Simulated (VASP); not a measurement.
# Where the states of Ta₃N₅ lie

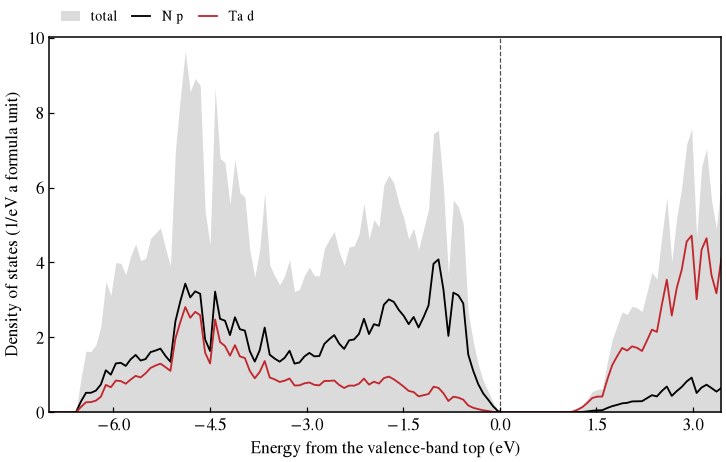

Ta₃N₅ (space group Cmcm, No. 63); a = 3.860 Å, b = 10.173 Å and c = 10.191 Å. Calculated in VASP with the LDA functional (a plane-wave cutoff of 520 eV and 13 × 13 × 5 k-points). The cell was relaxed with LDA. Zero is the top of the valence band.

A gap of 1.08 eV parts the filled from the empty states on this mesh. The filled states reach without a break from zero down to about −6.5 eV and hold 30 electrons a formula unit; taken together they are mainly N p (about 40 %). The run's other 28 electrons a formula unit lie deeper. In the first eV above the gap the states are mostly Ta d (about 65 %). Gaps from LDA tend to be too small. Shares are parts of the total, and like the curves by orbital they count only what lies inside spheres round the atoms. Spin–orbit coupling is left out.

Measured cost: 19 min on 2 MPI ranks of Intel Xeon 6975P-C (Granite Rapids), shared host (VASP, SCF and DOS, LDA, Ta3N5, 16 atoms, k-mesh 13×13×5, cutoff 520 eV).
